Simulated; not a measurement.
# V_O in YVO4 (I4_1/amd): charge-transition levels and formation energies

Wanted: the transition levels of a vacancy in YVO4 (I4_1/amd), from a cell of 24 host atoms with 1 O taken out.

Method: place-levels on PBEsol runs: charge-transition levels and formation energies with image-charge correction and potential alignment at the atomic sites; PAW set soft_1.

**Measured values to reproduce.**

For YVO4, zircon (flux-grown single crystal), “The electronic structure of zircon-type orthovanadates: Effects of high-pressure and cation substitution” (2012, arxiv:1201.5248) gives, by optical absorption and reflectance: band gap (direct gap at ambient pressure) 3.8 eV [experimental value restated in the paper's theory part; optical absorption edge].

This is a report of a sequence of runs, with most program output left out.

## (1) Set-up

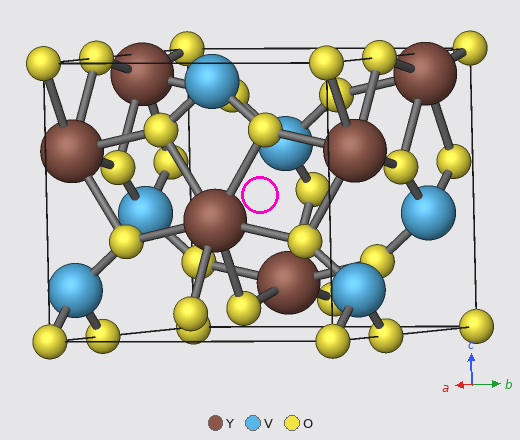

The starting structure, seen slightly off an axis (yttrium brown, vanadium blue, oxygen yellow). A ring marks the centre wherever it is empty. Bonds to atoms that aren't drawn are left out. Some periodic images of atoms are drawn too.

The cell holds 23 atoms: 4 Y, 4 V and 15 O. Cell: a = 7.108 Å, b = 7.108 Å, c = 6.240 Å, α = 90.0°, β = 90.0°, γ = 90.0°. It derives from YVO4 (space group I4_1/amd). Nearest the centre at fractional (0.185, 0.500, 0.575): V7 at 1.71 Å, Y2 at 2.29 Å, Y3 at 2.42 Å, O15 at 2.62 Å, O20 at 2.67 Å, O22 at 2.86 Å, O16 at 2.86 Å, O10 at 3.03 Å.

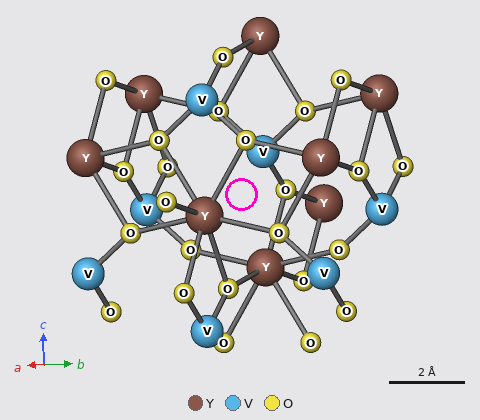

The atoms within 5 Å of the centre. A ring marks the centre wherever it is empty.

The host's dielectric constants go in as inputs: (4.01, 4.01, 4.89) for the electrons alone, (9.78, 9.78, 15.47) with the ions, from a response run on this crystal (DFPT, PBEsol) at that run's own cell.

The cell's shortest repeat is 6.2 Å.

## (2) The runs of each charge state

A transition level is the Fermi level at which two charge states cost the same, so each charge needs its own total energy, at its own relaxed structure.

Random displacements of about 0.05 Å break the site symmetry at the start, so that the relaxation can reach a distorted minimum if there is one. Forces are taken at one point at (¼, ¼, ¼). The cell holds 1 electron more than the neutral one, with a uniform background that keeps it neutral on the whole. The electron count is odd, so at least one spin is unpaired; this run locks the moment at 1 μB.

The sampling was tested on the host first: at the k-points planned (1x1x1 shifted 0.25 0.25 0.25) its energy lies 0.000 eV an atom from the dense-mesh value, under the bound of 0.02 eV set for this test; that bounds the host's error, not the defect's.

One of the inputs; charge, spin and start change from state to state.

qm1_M1.relax/input.yaml reads:

```yaml
crystal:
  lattice:
    - [7.10835793, 0.0, 0.0]
    - [0.0, 7.10835793, 0.0]
    - [0.0, 0.0, 6.23950391]
  atoms:
    - { symbol: "Y", position: [0.0, 0.0, 0.0] }
    - { symbol: "Y", position: [0.5, 0.5, 0.5] }
    - { symbol: "Y", position: [0.0, 0.5, 0.25] }
    - { symbol: "Y", position: [0.5, 0.0, 0.75] }
    - { symbol: V, position: [0.0, 0.0, 0.5] }
    - { symbol: V, position: [0.5, 0.5, 0.0] }
    - { symbol: V, position: [0.0, 0.5, 0.75] }
    - { symbol: V, position: [0.5, 0.0, 0.25] }
    - { symbol: O, position: [0.18462198, 0.5, 0.57520486] }
    - { symbol: O, position: [0.68462198, 0.0, 0.07520486] }
    - { symbol: O, position: [0.0, 0.18462198, 0.32520486] }
    - { symbol: O, position: [0.5, 0.68462198, 0.82520486] }
    - { symbol: O, position: [0.0, 0.81537802, 0.32520486] }
    - { symbol: O, position: [0.5, 0.31537802, 0.82520486] }
    - { symbol: O, position: [0.31537802, 0.0, 0.07520486] }
    - { symbol: O, position: [0.81537802, 0.5, 0.57520486] }
    - { symbol: O, position: [0.0, 0.68462198, 0.92479514] }
    - { symbol: O, position: [0.5, 0.18462198, 0.42479514] }
    - { symbol: O, position: [0.18462198, 0.0, 0.67479514] }
    - { symbol: O, position: [0.68462198, 0.5, 0.17479514] }
    - { symbol: O, position: [0.31537802, 0.5, 0.17479514] }
    - { symbol: O, position: [0.81537802, 0.0, 0.67479514] }
    - { symbol: O, position: [0.0, 0.31537802, 0.92479514] }
    - { symbol: O, position: [0.5, 0.81537802, 0.42479514] }
  supercell: [1, 1, 1]
  defects: [{ vacancy: 8 }]
total_charge: -1
basis:
  ecutwfc: 420
  xc_grid: 2
hamiltonian:
  xc: pbesol
  pseudopotentials: { kind: paw, paw: { folder: soft_1 }, xc_functional: pbe }
kpoints:
  mp_grid: { grid: [1, 1, 1], shift: [0.25, 0.25, 0.25] }
magnetization:
  spin_polarized: true
  initial_magnetization: 1
  spin_locking: { lock_magnetization: hard }
scf:
  occupations: { method: fixed }
  max_iter: 60
output:
  forces: true
  charged_corrections: { epsilon: [4.01, 4.01, 4.89], static_epsilon: [9.78, 9.78, 15.47] }
relax:
  f_tol: 0.02
  max_steps: 80
  random_displacement: { amplitude: 0.05, seed: 9415 }
checkpoint:
  write: "../qm1_M1.relax.run"
  compress: false
  write_wavefunctions: true
  write_every: 100000
```

Launch:

```console
dft run input.yaml --threads 4 --pin off --max-ram 15073MiB --backend cpu --events-out ev --progress --plain --runs-dir out
```

The relaxed structure is kept and the sampling changed to a 2×2×2 shifted mesh.

The run of this state that the levels use, under PBEsol:

qm1_M1.point/input.yaml reads:

```yaml
crystal:
  checkpoint: "../qm1_M1.relax.run"
  host: checkpoint
total_charge: -1
basis:
  ecutwfc: 420
  xc_grid: 2
hamiltonian:
  xc: pbesol
  pseudopotentials: { kind: paw, paw: { folder: soft_1 }, xc_functional: pbe }
kpoints:
  mp_grid: { grid: [2, 2, 2], shift: [0.5, 0.5, 0.5] }
magnetization:
  spin_polarized: true
  initial_magnetization: 1
  spin_locking: { lock_magnetization: hard }
scf:
  occupations: { method: fermi_dirac, width: 0.01 }
  max_iter: 60
output:
  forces: true
  eigenvalues: true
  charged_corrections:
    epsilon: [4.01, 4.01, 4.89]
    static_epsilon: [9.78, 9.78, 15.47]
    defect_position: [0.184622, 0.5, 0.575205]
  eigenstates: { localisation: true }
  populations: true
  efg: {}
checkpoint:
  read: "../qm1_M1.relax.run"
  write: "../qm1_M1.point.run"
  compress: false
  write_wavefunctions: false
  write_every: 100000
```

Relaxations under PBEsol at one point at (¼, ¼, ¼); times on 4 threads of Intel Xeon Platinum 8488C (Sapphire Rapids), shared host:

```
charge  moment (μB)  occupations    outcome  steps  largest displacement against the far atoms (Å)  time
    −1            1        fixed  converged      8                                            0.18  23 s
     0            0        fixed  converged      7                                            0.15   8 s
    +1            1        fixed  converged      7                                            0.18  14 s
     0            2        fixed  converged     15                                            0.22  33 s
```

Single points under PBEsol at a 2×2×2 shifted mesh; times on 4 threads of Intel Xeon Platinum 8488C (Sapphire Rapids), shared host:

```
charge  moment (μB)  occupations    outcome   time
    −1            1  fermi-dirac  converged   16 s
     0            0  fermi-dirac  converged  4.9 s
    +1            1  fermi-dirac  converged   12 s
     0            2  fermi-dirac  converged   13 s
```

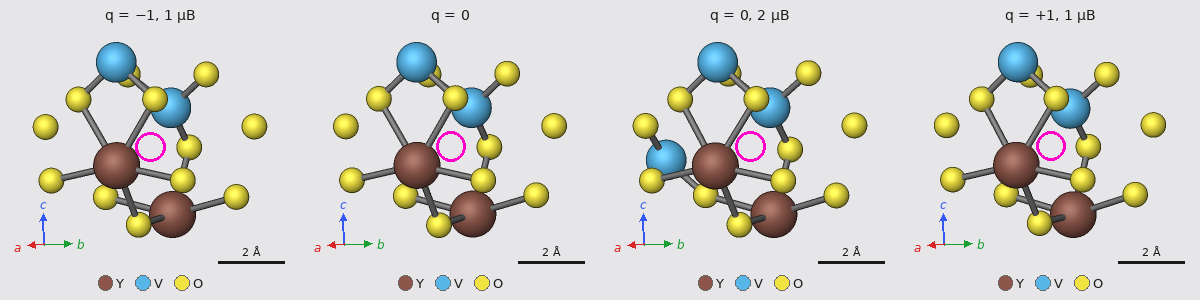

The structures near the centre after relaxation with PBEsol, by charge. A ring marks the centre wherever it is empty. Bonds to atoms that aren't drawn are left out.

Distances (Å) from the ideal centre to the nearest atoms after relaxation with PBEsol:

```
charge  moment (μB)      1.      2.      3.      4.      5.      6.
    −1            1  V 1.82  Y 2.32  O 2.49  Y 2.52  O 2.59  O 2.81
     0            0  V 1.80  Y 2.34  O 2.53  Y 2.53  O 2.59  O 2.80
     0            2  V 1.75  Y 2.45  O 2.49  Y 2.54  O 2.56  O 2.85
    +1            1  V 1.73  Y 2.41  O 2.48  O 2.53  Y 2.58  O 2.81
```

## (3) Placing the levels, PBEsol, a 2×2×2 shifted mesh

A charged cell interacts with its images and the background, and its potential has another zero than the host's. place-levels removes the first by a point-charge model, screened by the static dielectric constant since the ions have relaxed around the charge, and the second by comparing potentials at atoms far from the defect.

The host is a run of the defect-free crystal in the same cutoffs, grids and k-points, so that basis and sampling errors cancel in part in the differences. Its band edges come from a run of the primitive cell that searches the zone for them. Chemical potentials are energies per atom of O (O2 molecule), run with the same functional and cutoff.

levels.point.yaml reads:

```yaml
host:
  run: host.point.run
  levels_from: { run: edges.point.run }
states: [qm1_M1.point.run, q0.point.run, qp1_M1.point.run, q0_M2.point.run]
geometry_from:
  qm1_M1.point.run: qm1_M1.relax.run
  q0.point.run: q0.relax.run
  qp1_M1.point.run: qp1_M1.relax.run
  q0_M2.point.run: q0_M2.relax.run
  host.point.run: host.relax.run
chemical_potentials:
  O:
    energy: -558.291301
    dataset: <sha256 of the dataset>
epsilon: [4.01, 4.01, 4.89]
static_epsilon: [9.78, 9.78, 15.47]
vertical:
  - { from: qm1_M1.point.run, to: qm1_M1.point_neutral.run }
  - { from: qp1_M1.point.run, to: qp1_M1.point_neutral.run }
```

Launch:

```console
dft place-levels levels.point.yaml -- --threads 4 --pin off --max-ram 15073MiB
```

Run time: 0.27 s. Hardware: 4 threads of Intel Xeon Platinum 8488C (Sapphire Rapids), shared host.

Under PBEsol the gap is 2.93 eV, (+1/0) 2.44, (0/−1) 2.94 (with band filling) eV.

Levels between the charges placed, in eV above the valence top:

```
        gap (eV)  (+1/0)  (0/−1)
PBEsol      2.93    2.44    2.94
```

Corrections by state:

```
charge  moment (μB)  image terms and alignment (eV)  band filling (eV)                                ε used  over the lowest of its charge, as the program ranks them, band filling apart (eV)
    +1          1.0                           0.038                  -  principal values (9.78, 9.78, 15.47)                                                                              0.000
     0          0.0                           0.000                  -                                     -                                                                              0.000
    −1          1.0                           0.193             -0.401  principal values (9.78, 9.78, 15.47)                                                                              0.000
     0          2.0                           0.000                  -                                     -                                                                              0.322
```

The charged structures listed were also run neutral, and place-levels reads from each pair, by the potential or the spins, how wide the charge is by which they differ; that can be the carrier of either run.

```
charge  rms radius (Å)  spread where it is widest against the cell (Å)  wide from (Å)  reading
    +1             1.4                                            0.91           1.08   narrow
    −1             4.1                                            2.92           1.23     wide
```

The neutral runs of these pairs need not share the spin of the lowest neutral state, and very wide values only mean spread over the cell.

From the program's caveats on the states, each cut to its opening words:

- charge +1 (1 μB): its alignment with the host at atomic sites is doubtful: the mean over the far sites moves by +0.1363 eV from their farther parts to their nearer, more than [...]
- charge +1 (1 μB): the far atoms show a dipole or second moment of the defect's charge, for which the correction takes or leaves out 0.057 eV: further moments aren't read, and [...]
- charge +1 (1 μB): its displacements don't fall off away from the defect: farther atoms stand 0.05 Å off the host's places
- charge 0: its displacements don't fall off away from the defect: farther atoms stand 0.036 Å off the host's places
- charge −1 (1 μB): it parts from the run at its places by a charge that spreads by about 2.9 Å along one vector (1.2 Å or more is wide), by its potential at epsilon [4.01, 4.01, [...]
- charge −1 (1 μB): a band-filling correction moves a carrier to the host's band edge, which changes its energy by -0.401 eV
- charge −1 (1 μB): the host's ions (past the first shell or, of a walk that freed a part, those that it held) aren't shown at rest: they stand up to 0.183 Å off their sites, 1.97 [...]
- charge −1 (1 μB): the far atoms show a dipole or second moment of the defect's charge, for which the correction takes or leaves out 0.112 eV: further moments aren't read, and [...]
- charge −1 (1 μB): its moments differ from the host's by 1.2 Bohr magnetons in all (their sizes sum to 1.2), and by over 0.25 at 1 of the sites, 1 far from the defect: check that [...]
- charge −1 (1 μB): its displacements don't fall off away from the defect: farther atoms stand 0.033 Å off the host's places
- charge 0 (2 μB): its displacements don't fall off away from the defect: farther atoms stand 0.053 Å off the host's places

Chemical potentials of the elements' reference phases, run alike. Formation energies (elemental references), with the Fermi level at the valence top and at the conduction bottom (gap 2.93 eV):

```
charge  at valence top (eV)  at conduction bottom (eV)  correction included (eV)
    +1                 3.15                       6.08                      0.04
     0                 5.59                       5.59                      0.00
    −1                 8.53                       5.60                     -0.21
```

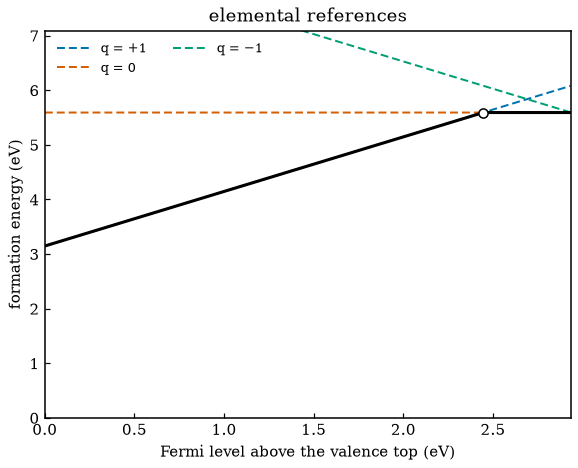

Formation energy against Fermi level; the thick line follows the lowest charge state and circles mark the transition levels.

The charge transition levels (eV, zero at the valence-band top of the host):

```
     conduction bottom  valence top
V_O               2.93         0.00
```

```
      level  energy (eV)
V_O  (+1/0)         2.44
V_O  (0/−1)         2.94
```

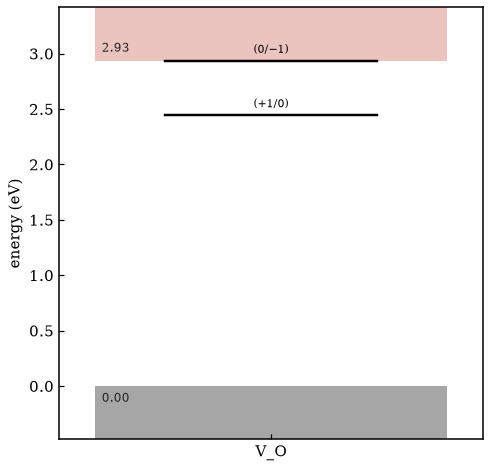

Charge transition levels. Shaded: valence and conduction bands.

## (4) Effect of the sampling

The relaxations' own energies give the levels at their sampling, for comparison.

levels.relax_mesh.yaml reads:

```yaml
host:
  run: host.relax.run
  levels_from: { run: edges.relax.run }
states: [qm1_M1.relax.run, q0.relax.run, qp1_M1.relax.run, q0_M2.relax.run]
chemical_potentials:
  O:
    energy: -558.291301
    dataset: <sha256 of the dataset>
```

Launch:

```console
dft place-levels levels.relax_mesh.yaml -- --threads 4 --pin off --max-ram 15073MiB
```

It took 0.11 s on 4 threads.

Levels between neighbouring charges, in eV above the valence top:

```
                        gap (eV)  (+1/0)  (0/−1)
one point at (¼, ¼, ¼)      2.93    2.38    2.93
  a 2×2×2 shifted mesh      2.93    2.44    2.94
```

Going from one point at (¼, ¼, ¼) to a 2×2×2 shifted mesh moves the levels that carry no band-filling term by up to 0.07 eV and formation energies against the elements by up to 0.08 eV; band-filling terms, which differ between samplings, are in these energies.

## (5) Levels against the band edges, PBEsol, k-mesh 1x1x1 Gamma

The energy is taken again at the zone centre alone, on the same structure.

qm1_M1.s0/input.yaml, as its differences from qm1_M1.point/input.yaml of step 2:

```diff
@@ -11,3 +11,3 @@
 kpoints:
-  mp_grid: { grid: [2, 2, 2], shift: [0.5, 0.5, 0.5] }
+  mp_grid: { grid: [1, 1, 1] }
 magnetization:
@@ -26,8 +26,5 @@
     defect_position: [0.184622, 0.5, 0.575205]
-  eigenstates: { localisation: true }
-  populations: true
-  efg: {}
 checkpoint:
   read: "../qm1_M1.relax.run"
-  write: "../qm1_M1.point.run"
+  write: "../qm1_M1.s0.run"
   compress: false
```

The job ended after 3.2 s (4 threads; peak memory 0.6 GiB).

levels.s0.yaml reads:

```yaml
host:
  run: host.s0.run
  levels_from: { run: edges.s0.run }
states: [qm1_M1.s0.run, q0.s0.run, qp1_M1.s0.run, q0_M2.s0.run]
geometry_from:
  qm1_M1.s0.run: qm1_M1.relax.run
  q0.s0.run: q0.relax.run
  qp1_M1.s0.run: qp1_M1.relax.run
  q0_M2.s0.run: q0_M2.relax.run
  host.s0.run: host.relax.run
chemical_potentials:
  O:
    energy: -558.291301
    dataset: <sha256 of the dataset>
```

Launch:

```console
dft place-levels levels.s0.yaml -- --threads 4 --pin off --max-ram 15073MiB
```

Wall time 0.18 s (4 threads).

Under PBEsol the gap is 2.93 eV, (+1/0) 2.22, (0/−1) 2.97 (outside the gap) (with band filling) eV.

## (6) Placing the levels, PBEsol, k-mesh 1x1x1 zone corner

The energy is taken again at a 1×1×1 shifted mesh, on the same structure.

qm1_M1.s1/input.yaml, as its differences from qm1_M1.s0/input.yaml of step 5:

```diff
@@ -11,3 +11,3 @@
 kpoints:
-  mp_grid: { grid: [1, 1, 1] }
+  mp_grid: { grid: [1, 1, 1], shift: [0.5, 0.5, 0.5] }
 magnetization:
@@ -28,3 +28,3 @@
   read: "../qm1_M1.relax.run"
-  write: "../qm1_M1.s0.run"
+  write: "../qm1_M1.s1.run"
   compress: false
```

Elapsed: 4.9 s, on 4 threads; peak memory 0.7 GiB.

levels.s1.yaml reads:

```yaml
host:
  run: host.s1.run
  levels_from: { run: edges.s1.run }
states: [qm1_M1.s1.run, q0.s1.run, qp1_M1.s1.run, q0_M2.s1.run]
geometry_from:
  qm1_M1.s1.run: qm1_M1.relax.run
  q0.s1.run: q0.relax.run
  qp1_M1.s1.run: qp1_M1.relax.run
  q0_M2.s1.run: q0_M2.relax.run
  host.s1.run: host.relax.run
chemical_potentials:
  O:
    energy: -558.291301
    dataset: <sha256 of the dataset>
```

Launch:

```console
dft place-levels levels.s1.yaml -- --threads 4 --pin off --max-ram 15073MiB
```

Run time: 0.17 s. Hardware: 4 threads.

Under PBEsol the gap is 2.93 eV, (+1/0) 2.58, (0/−1) 2.93 (with band filling) eV; the stage before (PBEsol, at other k-points) gave a gap of 2.93 eV and levels within 0.36 eV of these.

## (7) place-levels, PBEsol, k-mesh 2x2x2 Gamma

The energy is taken again at a 2×2×2 Γ-centred mesh, on the same structure.

qm1_M1.s2/input.yaml, as its differences from qm1_M1.s1/input.yaml of step 6:

```diff
@@ -11,3 +11,3 @@
 kpoints:
-  mp_grid: { grid: [1, 1, 1], shift: [0.5, 0.5, 0.5] }
+  mp_grid: { grid: [2, 2, 2] }
 magnetization:
@@ -28,3 +28,3 @@
   read: "../qm1_M1.relax.run"
-  write: "../qm1_M1.s1.run"
+  write: "../qm1_M1.s2.run"
   compress: false
```

Elapsed: 13 s, on 4 threads; peak memory 1.3 GiB; 50 s of CPU time.

levels.s2.yaml reads:

```yaml
host:
  run: host.s2.run
  levels_from: { run: edges.s2.run }
states: [qm1_M1.s2.run, q0.s2.run, qp1_M1.s2.run, q0_M2.s2.run]
geometry_from:
  qm1_M1.s2.run: qm1_M1.relax.run
  q0.s2.run: q0.relax.run
  qp1_M1.s2.run: qp1_M1.relax.run
  q0_M2.s2.run: q0_M2.relax.run
  host.s2.run: host.relax.run
chemical_potentials:
  O:
    energy: -558.291301
    dataset: <sha256 of the dataset>
```

Launch:

```console
dft place-levels levels.s2.yaml -- --threads 4 --pin off --max-ram 15073MiB
```

Run time: 0.18 s. Hardware: 4 threads.

Under PBEsol the gap is 2.93 eV, (+1/0) 2.46, (0/−1) 2.93 (with band filling) eV; the stage before (PBEsol, at other k-points) gave a gap of 2.93 eV and levels within 0.12 eV of these.

(Part 1 of 2 ends here.)

[Logs are printed without paths, hosts, clocks, repeated set-up lines and the standing remarks that a program may print on its own settings, such as how far it seeks lower states.]

[Hosts, paths, dates, database ids (printed as entryN), source tags and the programs' standing remarks are cut or masked in the printed files.]

[Where a table of states has a column of steps, it counts the stored structures, which are thinned; the runs took as many ionic steps or more.]

[A defect's name tells the site on which it was built; relaxed atoms can leave that site.]

[For some hosts the program warned that the k-mesh of the response run may be too coarse for force constants and the static dielectric constant; such warnings are not shown here.]
